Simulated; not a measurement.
Run report: Cs2NaScCl6, single-point calculation

- system: Cs2NaScCl6 (Imm2, 10 atoms in the cell)
- method: DFT PBE, scalar-relativistic, plane waves, PAW, no spin polarisation

The structure derives from a Materials Project entry. Figures and captions count atoms from 1; the log counts them from 0 in places.

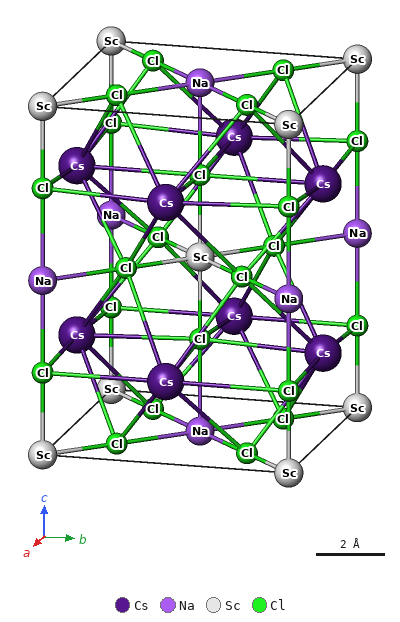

**Figure 1.** The structure (ball-and-stick view of the cell 2 times as large as that of the calculation, set on its symmetry axes, seen slightly off an axis).

Summary

| quantity | value |
| --- | --- |
| outcome | converged |
| space group (tolerance 0.01 Å) | Imm2 (44) |
| electrons treated | 80 |
| free energy | −21461.6528 eV |
| Fermi energy | 3.933 eV |
| gap on the k-point mesh | 3.91 eV |
| pressure | 0.03 GPa |
| largest force (length of the vector) | 0.123 eV/Å |
| hardware | 2 threads of Arm Neoverse N1, 98 GiB of memory available, shared host |
| wall time | 68 s (CPU time 2.3 min) |
| peak memory | 0.62 GiB |

Input file
```yaml
crystal:
  lattice:
    - [0.0, 5.332471, 5.332471]
    - [5.332471, 0.0, 5.332471]
    - [5.332471, 5.332471, 0.0]
  atoms:
    - { symbol: Cs, position: [0.75, 0.75, 0.75] }
    - { symbol: Cs, position: [0.2640647741, 0.2640647741, 0.2359352259] }
    - { symbol: Na, position: [0.5, 0.5, 0.5] }
    - { symbol: Sc, position: [0.0, 0.0, 0.0] }
    - { symbol: Cl, position: [0.764732, 0.235268, 0.235268] }
    - { symbol: Cl, position: [0.235268, 0.235268, 0.764732] }
    - { symbol: Cl, position: [0.235268, 0.764732, 0.764732] }
    - { symbol: Cl, position: [0.235268, 0.764732, 0.235268] }
    - { symbol: Cl, position: [0.764732, 0.235268, 0.764732] }
    - { symbol: Cl, position: [0.764732, 0.764732, 0.235268] }
basis:
  ecutwfc: 420
  fft_grid_basis: typed
kpoints:
  mp_grid: { grid: [4, 4, 4] }
hamiltonian:
  xc: pbe
  pseudopotentials: { kind: paw }
scf:
  occupations: { method: gaussian, width: 0.05 }
output:
  forces: true
  stress: true
  eigenvalues: true
  bader: true
  write_density: true
  volumetric_format: npy
```

Run as:
```bash
dft run input.yaml --threads 2 --pin off --max-ram 4096MiB --backend cpu --events-out ev --progress --plain --runs-dir out
```

The program's output
```
Engine: dft, aarch64-unknown-linux-gnu
Pseudopotentials: kind: paw
Pseudopotential: Cs, paw, valence charge 9, recommended cutoff 420 eV (normal), Cs.paw
Pseudopotential: Na, paw, valence charge 9, recommended cutoff 420 eV (normal), Na.paw
Pseudopotential: Sc, paw, valence charge 11, recommended cutoff 420 eV (normal), Sc.paw
Pseudopotential: Cl, paw, valence charge 7, recommended cutoff 420 eV (normal), Cl.paw
Functional definition: PBE
  parameter kappa = 0.804
  parameter beta = 0.06672455060314922
  exchange = pbe_x(kappa = kappa, mu = beta*pi^2/3)
  correlation = pbe_c(beta = beta)
Crystal: 10 atoms, lattice volume = 303.260 Å³
Basis set: ecut = 420 eV, 5961 PW (Γ), exchange–correlation on 108×108×108 points (8 copies of the dense FFT grid, shifted against one another)
Bands: 50, of which v1, the nominal top of the filled ones, is band 40 counted from 1 (39 counted from 0)
Symmetry: 4 space group operations
Space group: Imm2 (ITA 44), of the structure as read, at distance tolerance 6.7e-5 Å
k-points: 18 of 64 (time reversal used)
Non-local potential: Cs, projectors of the file, l = 0: 3, l = 1: 2, l = 2: 2, l = 3: 2
Non-local potential: Na, projectors of the file, l = 0: 3, l = 1: 2, l = 2: 1
Non-local potential: Sc, projectors of the file, l = 0: 3, l = 1: 2, l = 2: 3, l = 3: 1
Non-local potential: Cl, projectors of the file, l = 0: 2, l = 1: 2, l = 2: 2
PAW form: soft (Blöchl's): semilocal exchange-correlation on the pseudo side does not see the compensation charge
PAW one-centre angular grid: Cs, 194 points (default); XC on 64 Gauss nodes
PAW one-centre angular grid: Na, 110 points (default); XC on 64 Gauss nodes
PAW one-centre angular grid: Sc, 590 points (default); XC on 64 Gauss nodes
PAW one-centre angular grid: Cl, 110 points (default); XC on 64 Gauss nodes
Initial density: superposition of atomic densities (neutral atoms: chi_scale 0, normalization atom), corrected by the library's trained network
Initial wavefunctions: pseudopotential atomic-orbital guess
Functional: x = pbe(κ = 0.804, μ = 0.2195149727645171), c = pbe(β = 0.06672455060314922)
SCF iter   1: F=—  HF=-21461.653196 eV  |F-HF|=—  |Δ(HF+E_count)|=         —  Δρ=3.31e-4  dr2=5.89e-4  ethr=1.77e-3  ⟨swp⟩=10.0  Hψ=4426  notcnv=0  defer=5
preconditioner: auto → Resta (q_TF=auto, 2.185 Å⁻¹)  ε∞=3.6  [insulator: Δε(μ)=3.926 eV  Ē_g=10.334 eV  σ=0.050 eV  W_gap=1.00  n_scr=58 (ndim 8)  ℏωp=16.5 eV  f_vac=0.035  D(μ)=0.00/eV (n_scr^D=0)  ε∞_Penn≈3.6]
SCF iter   2: F=—  HF=-21461.652784 eV  |F-HF|=—  |Δ(HF+E_count)|=   4.12e-4  Δρ=1.78e-4  dr2=7.38e-5  ethr=7.37e-7  ⟨swp⟩=2.0  Hψ=1764  notcnv=0  defer=19
SCF iter   3: F=—  HF=-21461.652781 eV  |F-HF|=—  |Δ(HF+E_count)|=   3.14e-6  Δρ=8.77e-5  dr2=2.27e-5  ethr=9.23e-8  ⟨swp⟩=2.0  Hψ=1332  notcnv=0  defer=3
automatic band count: iteration 3 solves 48 bands in place of 50: the levels show a gap, and the empty bands left out lie too high to hold charge; the band table lists the bands solved (type scf.n_extra_bands for more)
SCF iter   4: F=—  HF=-21461.652824 eV  |F-HF|=—  |Δ(HF+E_count)|=   4.37e-5  Δρ=1.51e-5  dr2=1.23e-6  ethr=2.84e-8  ⟨swp⟩=2.0  Hψ=1350  notcnv=0  defer=3
iter 5 did not close the SCF: its close was put off for the readings that it lacked (scf_convergence_deferred on its scf_iter line)
SCF iter   5: F=-21461.652825 eV  HF=-21461.652825 eV  |F-HF|=9.85e-8  |Δ(HF+E_count)|=   7.13e-7  Δρ=5.07e-6  dr2=8.31e-8  ethr=1.53e-9  ⟨swp⟩=2.7  Hψ=1386  notcnv=0  defer=3
SCF iter   6: F=-21461.652825 eV  HF=-21461.652825 eV  |F-HF|=3.89e-9  |Δ(HF+E_count)|=   1.13e-7  Δρ=1.37e-6  dr2=6.38e-9  ethr=1.04e-10  ⟨swp⟩=8.5  Hψ=3651  notcnv=0
SCF 1 converged in 6 iterations: F = -21461.652825 eV  dr2 = 6.38e-9
  greatest PAW one-centre occupation: 0.999 electrons in one spin orbital (limit 2), on the Na atom at site 2 (counted from 0), in its partial waves of l = 0
SCF converged after 6 iterations
Free energy (F): -21461.652825 eV
Harris-Foulkes:  -21461.652825 eV  (|F-HF|=3.89e-9)
Internal energy: -21461.652825 eV  (E = F + TS)
E sigma→0 (E₀):  -21461.652825 eV
Fermi energy:    3.933308 eV
--- Per-component energies (eV) ---
  E_band       = -664.572438
  E_kinetic    = 1635.136262
  E_local      = -4735.979129  (includes V_loc(G=0)·N_el)
  E_nonlocal   = 424.462157
  E_hartree    = 1678.631437
  E_xc         = -1138.662973
  E_vxc        = -1169.291468  (∫ρ·V_xc dr)
  E_paw        = -15306.343246  (= ΣΔE_a)
  E_vpaw       = -176.160738  (= ΣTr[D̂ρ^β])
  E_aug_tail   = 0.000520  (compensation charges beyond the density's cutoff)
  E_ewald      = -4018.897854
  E_smearing   = -0.000000  (= −TS)
  E_closure    = 0.000000  (closes the sum)
  Σ components = -21461.652825   (vs F -21461.652825, Δ=0.00e0)
--- Forces (eV/Å), atoms counted from 1 ---
  atom   1  Cs     0.00000000    -0.00000000     0.01509344
  atom   2  Cs    -0.00000000     0.00000000    -0.12304050
  atom   3  Na     0.00000000    -0.00000000     0.01353211
  atom   4  Sc    -0.00000000    -0.00000000     0.02016128
  atom   5  Cl    -0.01344798     0.00838573     0.01389372
  atom   6  Cl     0.00000000    -0.00000000    -0.00523917
  atom   7  Cl     0.01344798    -0.00838573     0.01389372
  atom   8  Cl     0.00838573    -0.01344798     0.01389372
  atom   9  Cl    -0.00838573     0.01344798     0.01389372
  atom  10  Cl     0.00000000     0.00000000     0.02392034
  max |Σ_I F_I| component: 2.39e-6 eV/Å
--- Stress (GPa, compression-positive) ---
        0.023900      -0.003845       0.000000
       -0.003845       0.023900       0.000000
       -0.000000       0.000000       0.031755
  P = ⅓ Tr σ = 0.0265 GPa (0.265 kbar)
--- Band table (eV; the first three rows and the last of 18) ---
  k-point 0: bands = ["-47.5222", "-46.3169", "-24.9077", "-24.9068", "-24.9068", "-19.4417", "-19.4407", "-19.4399", "-16.9365", "-16.9189", "-11.0820", "-10.6696", "-10.6682", "-10.6640", "-10.6216", "-10.6187", "-3.9067", "-3.9037", "-3.9010", "-3.7873", "-3.7867", "-3.7846", "-0.9754", "0.1851", "0.1853", "0.1854", "0.4360", "0.4382", "0.4681", "0.4709", "0.4748", "1.3953", "1.3959", "1.3986", "1.7365", "1.7365", "1.7369", "1.9725", "1.9767", "1.9775", "5.8952", "5.8998", "5.9073", "7.5082", "7.5316", "7.5326", "8.4499", "8.4549"]
  k-point 1: bands = ["-47.5222", "-46.3169", "-24.9077", "-24.9068", "-24.9068", "-19.4418", "-19.4407", "-19.4399", "-16.9347", "-16.9200", "-11.0527", "-10.7124", "-10.6643", "-10.6607", "-10.6288", "-10.6252", "-3.8737", "-3.8710", "-3.8275", "-3.7865", "-3.7850", "-3.7483", "-0.8097", "0.0310", "0.1923", "0.1935", "0.3893", "0.4731", "0.4740", "0.5131", "0.5169", "1.2668", "1.2735", "1.3767", "1.4578", "1.6954", "1.6960", "1.8472", "1.8528", "1.8996", "5.9383", "5.9608", "5.9653", "7.4282", "7.4293", "8.0625", "8.8221", "8.8308"]
  k-point 2: bands = ["-47.5222", "-46.3169", "-24.9077", "-24.9068", "-24.9068", "-19.4418", "-19.4407", "-19.4399", "-16.9325", "-16.9214", "-11.0130", "-10.7682", "-10.6549", "-10.6534", "-10.6402", "-10.6344", "-3.8288", "-3.8202", "-3.8041", "-3.7974", "-3.7327", "-3.7256", "-0.5761", "-0.1647", "0.2024", "0.2051", "0.3632", "0.5121", "0.5142", "0.5673", "0.5750", "0.9583", "1.1234", "1.1364", "1.5545", "1.6622", "1.6633", "1.7145", "1.7218", "1.7894", "5.9659", "6.0166", "6.0184", "7.3547", "7.3569", "8.8629", "9.0382", "9.5013"]
  k-point 17: bands = ["-47.5222", "-46.3169", "-24.9077", "-24.9068", "-24.9068", "-19.4417", "-19.4407", "-19.4399", "-16.9325", "-16.9208", "-11.0080", "-10.7252", "-10.6803", "-10.6789", "-10.6671", "-10.6174", "-3.8109", "-3.8106", "-3.7509", "-3.7474", "-3.7465", "-3.7134", "-0.5371", "-0.0512", "0.1075", "0.2424", "0.2524", "0.4307", "0.4829", "0.6233", "0.6484", "0.9836", "1.2330", "1.2762", "1.2924", "1.4692", "1.4931", "1.5435", "1.5452", "1.9581", "5.8892", "6.1302", "6.1322", "6.8203", "7.5321", "9.2162", "9.5730", "9.7821"]
--- Bader charges: 10 sites ---
  site symbol  charge [e]  shift [e]
     0     Cs      0.8768     0.0000
     1     Cs      0.8758     0.0000
     2     Na      0.8809     0.0002
     3     Sc      1.9521     0.0006
     4     Cl     -0.7643     0.0001
     5     Cl     -0.7645     0.0001
     6     Cl     -0.7643     0.0001
     7     Cl     -0.7643     0.0001
     8     Cl     -0.7643     0.0001
     9     Cl     -0.7641     0.0001
  estimated error of the sums over rays = 2.5e-4 e
```

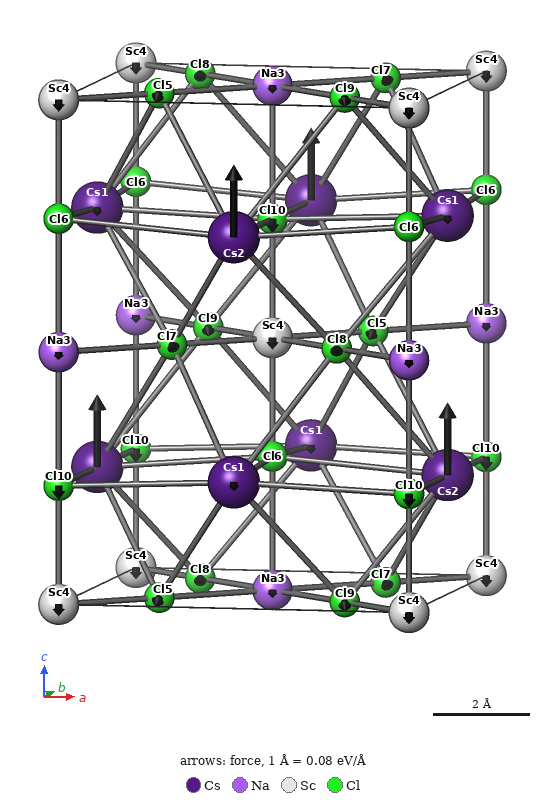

**Figure 2.** Forces on the atoms as black arrows (ball-and-stick view of the cell 2 times as large as that of the calculation, set on its symmetry axes, seen slightly off an axis; atoms are numbered from 1 in the order of the input); the smallest are left out. The largest act on Cs2 (0.12 eV/Å). The geometry is not a stationary point of this energy.
